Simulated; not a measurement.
# BeS+ (doublet): PBE, BLYP, r2SCAN, B97M-V, PBE0, B3LYP, wB97M-V, B2PLYP over vertical gaps between states, def2-QZVPP

Aim: run BeS+ (doublet) with these functionals over vertical gaps between states, and hold them against the top wave-function level at the same points.

Computed with an electronic-structure code, Gaussian basis. Level: def2-QZVPP, all electrons in the functionals, frozen cores in the correlation of double hybrids and RPA.

The runs, in order: PBE, BLYP, r2SCAN, B97M-V, PBE0, B3LYP, wB97M-V, B2PLYP, at charge 1, doublet; charge 1, quartet.

### Step 1. The geometry

The geometry is a PBE0/def2-TZVP stationary point (not a proven minimum).

2 atoms, charge 1, spin multiplicity 2.

Atoms are counted from 1 here; the program's logs count them from 0.

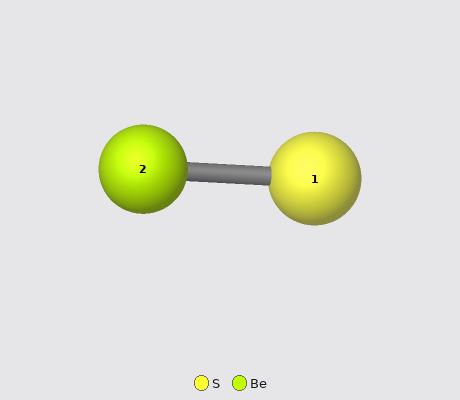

The structure; sulfur yellow, beryllium green; atoms are numbered from 1 in the order of the file.

No dispersion term is added; B97M-V, wB97M-V hold VV10 nonlocal correlation. B3LYP takes the VWN-RPA correlation.

The geometry shown and the zero of energy belong to the point charge 1, doublet. The yardstick, UCCSD(T), and other wave-function levels (R restricted, U unrestricted, valence and pair active spaces) come from earlier runs.

### Step 2. PBE, charge 1, doublet

File in.yaml:

```yaml
crystal:
  periodic: [false, false, false]
  atoms:
    - {symbol: S, position_ang: [0.000000, 0.000000, 0.000000]}
    - {symbol: Be, position_ang: [0.000000, 0.000000, 1.842500]}
basis:
  gaussian: {orbitals: "def2-QZVPP.json"}
total_charge: 1
magnetization: {spin_polarized: true, initial_magnetization: 1}
hamiltonian: {xc: {name: PBE}}
output: {orbitals: {seedname: orbitals}}
```

Started as:

```console
dft run in.yaml --threads 1 --pin off --events-out ev --progress --plain --max-ram 2393MiB
```

Log:

```text
Functional definition: PBE
  name "PBE"
  cite "Perdew, Burke & Ernzerhof, Phys. Rev. Lett. 77, 3865 (1996) doi:10.1103/PhysRevLett.77.3865"
  parent pbe
  parameter kappa = 0.804
  parameter beta = 0.06672455060314922
  exchange = pbe_x(kappa = kappa, mu = beta*pi^2/3)
  correlation = pbe_c(beta = beta)
488 factors; their error is unknown
mean field evaluation 1: about -11216.0010 eV, gradient 3.1e1 eV
mean field evaluation 2: about -11161.0560 eV, gradient 8.6e1 eV
mean field evaluation 4: about -11221.0185 eV, gradient 8.8e0 eV
mean field evaluation 8: about -11221.5020 eV, gradient 8.3e-2 eV
mean field evaluation 16: about -11217.5481 eV, gradient 1.4e1 eV
mean field evaluation 32: about -11219.4715 eV, gradient 2.2e0 eV
mean field -11221.50202166 eV, -412.3825930889 hartree, gradient 3.6e-5 eV, S^2 0.754455; 6 other end points of the search recorded, 0 dependent functions left out
reference -11221.50205728 eV, -412.3825943977 hartree; 10, 9 occupied and 96, 97 virtual orbitals, 488 factors
Total energy: -11221.50205728 eV, -412.3825943977 hartree
```

Run time: 3.5 s. Hardware: 1 thread of Arm Neoverse V2, shared host.

From the report: ⟨S²⟩ of the determinant 0.754 (pure doublet: 0.75).

### Step 3. PBE, charge 1, quartet

Edit in.yaml of step 2 so:

```diff
@@ -8,3 +8,3 @@
 total_charge: 1
-magnetization: {spin_polarized: true, initial_magnetization: 1}
+magnetization: {spin_polarized: true, initial_magnetization: 3}
 hamiltonian: {xc: {name: PBE}}
```

The command is unchanged.

Log:

```text
Functional definition: PBE
  name "PBE"
  cite "Perdew, Burke & Ernzerhof, Phys. Rev. Lett. 77, 3865 (1996) doi:10.1103/PhysRevLett.77.3865"
  parent pbe
  parameter kappa = 0.804
  parameter beta = 0.06672455060314922
  exchange = pbe_x(kappa = kappa, mu = beta*pi^2/3)
  correlation = pbe_c(beta = beta)
488 factors; their error is unknown
mean field evaluation 1: about -11217.7982 eV, gradient 1.7e1 eV
mean field evaluation 2: about -11218.3899 eV, gradient 1.5e1 eV
mean field evaluation 4: about -11219.2681 eV, gradient 7.5e-1 eV
mean field evaluation 8: about -11219.2673 eV, gradient 4.3e-2 eV
mean field -11219.26729084 eV, -412.3004682457 hartree, gradient 8.5e-6 eV, S^2 3.754135; 0 other end points of the search recorded, 0 dependent functions left out
reference -11219.26733522 eV, -412.3004698768 hartree; 11, 8 occupied and 95, 98 virtual orbitals, 488 factors
Total energy: -11219.26733522 eV, -412.3004698768 hartree
```

Wall time 1.3 s (1 thread of Arm Neoverse V2, shared host).

From the report: ⟨S²⟩ of the determinant 3.754 (pure quartet: 3.75).

From charge 1, doublet: +51.5 kcal/mol.

### Step 4. BLYP, charge 1, doublet

Edit in.yaml of step 3 so:

```diff
@@ -8,4 +8,3 @@
 total_charge: 1
-magnetization: {spin_polarized: true, initial_magnetization: 3}
-hamiltonian: {xc: {name: PBE}}
-output: {orbitals: {seedname: orbitals}}
+magnetization: {spin_polarized: true, initial_magnetization: 1}
+hamiltonian: {xc: {name: BLYP}}
```

Same command.

Log, cut to the lines that bear on the results:

```text
Functional definition: BLYP
  name "BLYP"
  cite "Becke, Phys. Rev. A 38, 3098 (1988) doi:10.1103/PhysRevA.38.3098"
  cite "Lee, Yang & Parr, Phys. Rev. B 37, 785 (1988) doi:10.1103/PhysRevB.37.785"
[...]
488 factors; their error is unknown
[...]
mean field -11227.14468656 eV, -412.5899571991 hartree, gradient 3.6e-5 eV, S^2 0.753830; 9 other end points of the search recorded, 0 dependent functions left out
reference -11227.14494096 eV, -412.5899665480 hartree; 10, 9 occupied and 96, 97 virtual orbitals, 488 factors
Total energy: -11227.14494096 eV, -412.5899665480 hartree
```

Wall time 6 s (1 thread of Arm Neoverse V2, shared host).

From the report: ⟨S²⟩ of the determinant 0.754 (pure doublet: 0.75).

### Step 5. BLYP, charge 1, quartet

Edit in.yaml of step 4 so:

```diff
@@ -8,3 +8,3 @@
 total_charge: 1
-magnetization: {spin_polarized: true, initial_magnetization: 1}
+magnetization: {spin_polarized: true, initial_magnetization: 3}
 hamiltonian: {xc: {name: BLYP}}
```

Launched as before.

Log:

```text
Functional definition: BLYP
  name "BLYP"
  cite "Becke, Phys. Rev. A 38, 3098 (1988) doi:10.1103/PhysRevA.38.3098"
  cite "Lee, Yang & Parr, Phys. Rev. B 37, 785 (1988) doi:10.1103/PhysRevB.37.785"
  parameter beta = 0.0042
  parameter a = 0.04918
  parameter b = 0.132
  parameter c = 0.2533
  parameter d = 0.349
  exchange = b88_x(beta = beta)
  correlation = lyp_c(a = a, b = b, c = c, d = d)
488 factors; their error is unknown
mean field evaluation 1: about -11223.2706 eV, gradient 1.9e1 eV
mean field evaluation 2: about -11223.8018 eV, gradient 1.7e1 eV
mean field evaluation 4: about -11224.8803 eV, gradient 7.8e-1 eV
mean field evaluation 8: about -11224.8795 eV, gradient 4.3e-2 eV
mean field -11224.87949748 eV, -412.5067130357 hartree, gradient 1.0e-5 eV, S^2 3.753254; 0 other end points of the search recorded, 0 dependent functions left out
reference -11224.87975866 eV, -412.5067226339 hartree; 11, 8 occupied and 95, 98 virtual orbitals, 488 factors
Total energy: -11224.87975866 eV, -412.5067226339 hartree
```

Wall time 1.6 s (1 thread of Arm Neoverse V2, shared host).

From the report: ⟨S²⟩ of the determinant 3.753 (pure quartet: 3.75).

From charge 1, doublet: +52.2 kcal/mol.

### Step 6. r2SCAN, charge 1, doublet

Edit in.yaml of step 5 so:

```diff
@@ -8,3 +8,3 @@
 total_charge: 1
-magnetization: {spin_polarized: true, initial_magnetization: 3}
-hamiltonian: {xc: {name: BLYP}}
+magnetization: {spin_polarized: true, initial_magnetization: 1}
+hamiltonian: {xc: {name: r2SCAN}}
```

Same command.

Log:

```text
Functional definition: r2SCAN
  name "r2SCAN"
  cite "Furness, Kaplan, Ning, Perdew & Sun, J. Phys. Chem. Lett. 11, 8208 (2020) doi:10.1021/acs.jpclett.0c02405"
  cite "Furness, Kaplan, Ning, Perdew & Sun, J. Phys. Chem. Lett. 11, 9248 (2020) doi:10.1021/acs.jpclett.0c03077"
  parent r2scan
  parameter k0 = 0.174
  parameter k1 = 0.065
  parameter a1 = 4.9479
  exchange = r2scan_x(k0 = k0, k1 = k1, a1 = a1)
  correlation = r2scan_c
488 factors; their error is unknown
mean field evaluation 1: about -11221.4278 eV, gradient 2.8e1 eV
mean field evaluation 2: about -11206.3947 eV, gradient 5.5e1 eV
mean field evaluation 4: about -11225.9412 eV, gradient 4.0e0 eV
mean field evaluation 8: about -11226.0198 eV, gradient 3.9e-2 eV
mean field evaluation 16: about -11226.0198 eV, gradient 3.7e-5 eV
mean field -11226.01982292 eV, -412.5486192227 hartree, gradient 8.3e-6 eV, S^2 0.758195; 1 other end points of the search recorded, 0 dependent functions left out
reference -11226.01983511 eV, -412.5486196709 hartree; 10, 9 occupied and 96, 97 virtual orbitals, 488 factors
Total energy: -11226.01983511 eV, -412.5486196709 hartree
```

Wall time 4.4 s (1 thread of Arm Neoverse V2, shared host).

From the report: ⟨S²⟩ of the determinant 0.758 (pure doublet: 0.75).

### Step 7. r2SCAN, charge 1, quartet

Edit in.yaml of step 6 so:

```diff
@@ -8,3 +8,3 @@
 total_charge: 1
-magnetization: {spin_polarized: true, initial_magnetization: 1}
+magnetization: {spin_polarized: true, initial_magnetization: 3}
 hamiltonian: {xc: {name: r2SCAN}}
```

Same command.

Log:

```text
Functional definition: r2SCAN
  name "r2SCAN"
  cite "Furness, Kaplan, Ning, Perdew & Sun, J. Phys. Chem. Lett. 11, 8208 (2020) doi:10.1021/acs.jpclett.0c02405"
  cite "Furness, Kaplan, Ning, Perdew & Sun, J. Phys. Chem. Lett. 11, 9248 (2020) doi:10.1021/acs.jpclett.0c03077"
  parent r2scan
  parameter k0 = 0.174
  parameter k1 = 0.065
  parameter a1 = 4.9479
  exchange = r2scan_x(k0 = k0, k1 = k1, a1 = a1)
  correlation = r2scan_c
488 factors; their error is unknown
mean field evaluation 1: about -11222.6288 eV, gradient 1.6e1 eV
mean field evaluation 2: about -11223.3852 eV, gradient 1.2e1 eV
mean field evaluation 4: about -11223.8557 eV, gradient 5.5e-1 eV
mean field evaluation 8: about -11223.8511 eV, gradient 4.7e-2 eV
mean field -11223.85109815 eV, -412.4689200575 hartree, gradient 6.0e-5 eV, S^2 3.758138; 0 other end points of the search recorded, 0 dependent functions left out
reference -11223.85111567 eV, -412.4689207012 hartree; 11, 8 occupied and 95, 98 virtual orbitals, 488 factors
Total energy: -11223.85111567 eV, -412.4689207012 hartree
```

Run time: 3 s. Hardware: 1 thread of Arm Neoverse V2, shared host.

From the report: ⟨S²⟩ of the determinant 3.758 (pure quartet: 3.75).

From charge 1, doublet: +50.0 kcal/mol.

### Step 8. B97M-V, charge 1, doublet

Edit in.yaml of step 7 so:

```diff
@@ -8,3 +8,3 @@
 total_charge: 1
-magnetization: {spin_polarized: true, initial_magnetization: 3}
-hamiltonian: {xc: {name: r2SCAN}}
+magnetization: {spin_polarized: true, initial_magnetization: 1}
+hamiltonian: {xc: {name: B97M-V}}
```

Same command.

Log, cut to the lines that bear on the results:

```text
Functional definition: B97M-V
  name "B97M-V"
  cite "Mardirossian & Head-Gordon, J. Chem. Phys. 142, 074111 (2015) doi:10.1063/1.4907719"
  cite "Becke, J. Chem. Phys. 107, 8554 (1997) doi:10.1063/1.475007"
  cite "Vydrov & Van Voorhis, J. Chem. Phys. 133, 244103 (2010) doi:10.1063/1.3521275"
  # Of w^i u^j: cxij and so on, Table III.
[...]
  gx(w, u) = cx00 + cx01*u + cx02*u^2 + (cx10 + cx11*u)*w
  gss(w, u) = css00 + css02*u^2 + css10*w + (css32*w^3 + css42*w^4)*u^2
  gos(w, u) = cos00 + cos01*u + cos03*u^3 + cos10*w + cos32*w^3*u^2
[...]
      + integral(e_c_pw_mod_opposite_spin*gos(b97_w_opposite, b97_u_opposite)) + vv10(b, c)
488 factors; their error is unknown
[...]
mean field -11224.87364223 eV, -412.5064978594 hartree, gradient 5.8e-5 eV, S^2 0.755593; 3 other end points of the search recorded, 0 dependent functions left out
reference -11224.87369199 eV, -412.5064996879 hartree; 10, 9 occupied and 96, 97 virtual orbitals, 488 factors
Total energy: -11224.87369199 eV, -412.5064996879 hartree
```

Wall time 6.5 s (1 thread of Arm Neoverse V2, shared host).

From the report: ⟨S²⟩ of the determinant 0.756 (pure doublet: 0.75).

### Step 9. B97M-V, charge 1, quartet

Edit in.yaml of step 8 so:

```diff
@@ -8,3 +8,3 @@
 total_charge: 1
-magnetization: {spin_polarized: true, initial_magnetization: 1}
+magnetization: {spin_polarized: true, initial_magnetization: 3}
 hamiltonian: {xc: {name: B97M-V}}
```

Launched as before.

Log, cut to the lines that bear on the results:

```text
Functional definition: B97M-V
  name "B97M-V"
  cite "Mardirossian & Head-Gordon, J. Chem. Phys. 142, 074111 (2015) doi:10.1063/1.4907719"
  cite "Becke, J. Chem. Phys. 107, 8554 (1997) doi:10.1063/1.475007"
  cite "Vydrov & Van Voorhis, J. Chem. Phys. 133, 244103 (2010) doi:10.1063/1.3521275"
  # Of w^i u^j: cxij and so on, Table III.
[...]
  gx(w, u) = cx00 + cx01*u + cx02*u^2 + (cx10 + cx11*u)*w
  gss(w, u) = css00 + css02*u^2 + css10*w + (css32*w^3 + css42*w^4)*u^2
  gos(w, u) = cos00 + cos01*u + cos03*u^3 + cos10*w + cos32*w^3*u^2
[...]
      + integral(e_c_pw_mod_opposite_spin*gos(b97_w_opposite, b97_u_opposite)) + vv10(b, c)
488 factors; their error is unknown
[...]
mean field -11222.41058778 eV, -412.4159822780 hartree, gradient 7.0e-5 eV, S^2 3.755382; 0 other end points of the search recorded, 0 dependent functions left out
reference -11222.41065036 eV, -412.4159845777 hartree; 11, 8 occupied and 95, 98 virtual orbitals, 488 factors
Total energy: -11222.41065036 eV, -412.4159845777 hartree
```

Wall time 4.8 s (1 thread of Arm Neoverse V2, shared host).

From the report: ⟨S²⟩ of the determinant 3.755 (pure quartet: 3.75).

From charge 1, doublet: +56.8 kcal/mol.

### Step 10. PBE0, charge 1, doublet

Edit in.yaml of step 9 so:

```diff
@@ -8,3 +8,4 @@
 total_charge: 1
-magnetization: {spin_polarized: true, initial_magnetization: 3}
-hamiltonian: {xc: {name: B97M-V}}
+magnetization: {spin_polarized: true, initial_magnetization: 1}
+hamiltonian: {xc: {name: PBE0}}
+output: {orbitals: {seedname: orbitals}}
```

Same command.

Log:

```text
Functional definition: PBE0
  name "PBE0"
  cite "Adamo & Barone, J. Chem. Phys. 110, 6158 (1999) doi:10.1063/1.478522"
  cite "Perdew, Burke & Ernzerhof, Phys. Rev. Lett. 77, 3865 (1996) doi:10.1103/PhysRevLett.77.3865"
  parent pbe
  parameter a = 0.25
  parameter kappa = 0.804
  parameter beta = 0.06672455060314922
  exchange = (1 - a)*pbe_x(kappa = kappa, mu = beta*pi^2/3) + a*exact_x
  correlation = pbe_c(beta = beta)
536 factors; their error is unknown
mean field evaluation 1: about -11218.5232 eV, gradient 2.6e1 eV
mean field evaluation 2: about -11209.1023 eV, gradient 4.6e1 eV
mean field evaluation 4: about -11222.4383 eV, gradient 2.3e0 eV
mean field evaluation 8: about -11222.4745 eV, gradient 1.9e-2 eV
mean field evaluation 16: about -11222.4745 eV, gradient 3.6e-5 eV
mean field -11222.47453180 eV, -412.4183321772 hartree, gradient 3.6e-5 eV, S^2 0.755536; 0 other end points of the search recorded, 0 dependent functions left out
reference -11222.47455732 eV, -412.4183331152 hartree; 10, 9 occupied and 96, 97 virtual orbitals, 536 factors
Total energy: -11222.47455732 eV, -412.4183331152 hartree
```

It took 1.7 s on 1 thread of Arm Neoverse V2, shared host.

From the report: ⟨S²⟩ of the determinant 0.756 (pure doublet: 0.75).

(Part 1 of 2 ends here.)
